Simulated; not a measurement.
**HCl on a Be(001) slab cut from the P6_3/mmc phase: bond length against height over the surface**

Computed with an electronic-structure code (DFT PBE, scalar-relativistic, plane waves, PAW, unless a step's input says otherwise).

## 1. The starting structure

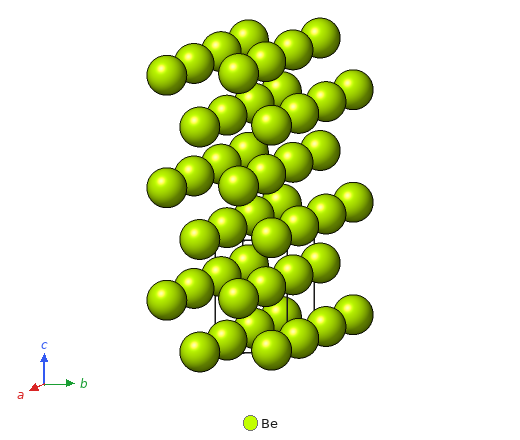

Start, viewed slightly off an axis; beryllium green. 4×2×3 cells are drawn. Atoms on the faces are drawn again on the opposite ones.

Coordinates:

```xyz
2
Lattice="2.2627 0.0000 0.0000 -1.1314 1.9596 0.0000 0.0000 0.0000 3.5668" Properties=species:S:1:pos:R:3 pbc="T T T"
Be    0.0000    1.3064    0.8917
Be    1.1314    0.6532    2.6751
```

This cell was relaxed beforehand with the same method: volume 7.91 Å³/atom, gap on the mesh none (metal).

## 2. Setting up the map

Atoms count from 1 in the order of the input.

HCl lies flat over one site of a rigid substrate while its bond length and height are varied.

- distance Cl17-H18: 8 values from 1.190 to 2.747 Å
- height of the HCl axis above the plane of Be13: 8 values from 0.80 to 3.60 Å

Nothing else is relaxed. Points are written as (first, second).

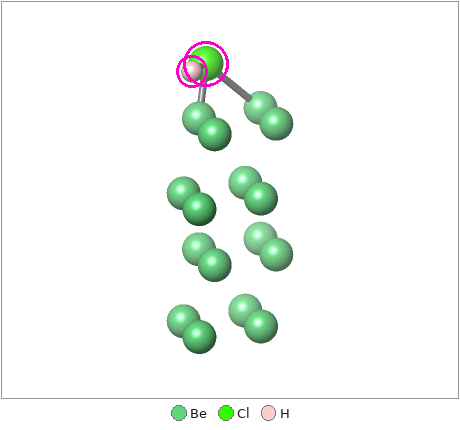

The geometry at (1.190 Å, 1.44 Å). Rings mark the moved atoms.

## 3. The run at (1.190 Å, 1.44 Å)

The cell repeats along c, and a dipole correction in the vacuum removes the field between the copies.

input.yaml

```yaml
crystal:
  lattice:
    - [4.5254381371, 0.0, 0.0]
    - [-2.2627190685, 3.91914439, 0.0]
    - [0.0, 0.0, 23.4761958197]
  atoms:
    - { symbol: Be, position: [0.3333333333, 0.1666666667, 0.1703853568] }
    - { symbol: Be, position: [0.3333333333, 0.6666666667, 0.1703853568] }
    - { symbol: Be, position: [0.8333333333, 0.1666666667, 0.1703853568] }
    - { symbol: Be, position: [0.8333333333, 0.6666666667, 0.1703853568] }
    - { symbol: Be, position: [0.1666666667, 0.3333333333, 0.2463518712] }
    - { symbol: Be, position: [0.1666666667, 0.8333333333, 0.2463518712] }
    - { symbol: Be, position: [0.6666666667, 0.3333333333, 0.2463518712] }
    - { symbol: Be, position: [0.6666666667, 0.8333333333, 0.2463518712] }
    - { symbol: Be, position: [0.3333333333, 0.1666666667, 0.3241945596] }
    - { symbol: Be, position: [0.3333333333, 0.6666666667, 0.3241945596] }
    - { symbol: Be, position: [0.8333333333, 0.1666666667, 0.3241945596] }
    - { symbol: Be, position: [0.8333333333, 0.6666666667, 0.3241945596] }
    - { symbol: Be, position: [0.1666666667, 0.3333333333, 0.4036512514] }
    - { symbol: Be, position: [0.1666666667, 0.8333333333, 0.4036512514] }
    - { symbol: Be, position: [0.6666666667, 0.3333333333, 0.4036512514] }
    - { symbol: Be, position: [0.6666666667, 0.8333333333, 0.4036512514] }
    - { symbol: Cl, position: [0.0907572409, 0.4092427591, 0.4649899798] }
    - { symbol: H, position: [0.2425760924, 0.2574239076, 0.4649899798] }
basis:
  ecutwfc: 420
kpoints:
  mp_grid: { grid: [6, 6, 1] }
hamiltonian:
  xc: pbe
scf:
  occupations: { method: gaussian, width: 0.1 }
output:
  forces: true
  eigenvalues: true
efield:
  axis: 3
  dipole_correction: true
  ramp_width: 0.04
```

Command:

```bash
$ dft run input.yaml --threads 1 --pin off --max-ram 3072MiB --backend cpu --events-out ev --progress --plain --runs-dir out
```

Q: Estimate wall time and peak memory on 1 thread of Intel Xeon at 2.50GHz (Skylake/Cascade Lake), shared host.

About 39 s, with a peak of 0.57 GiB.
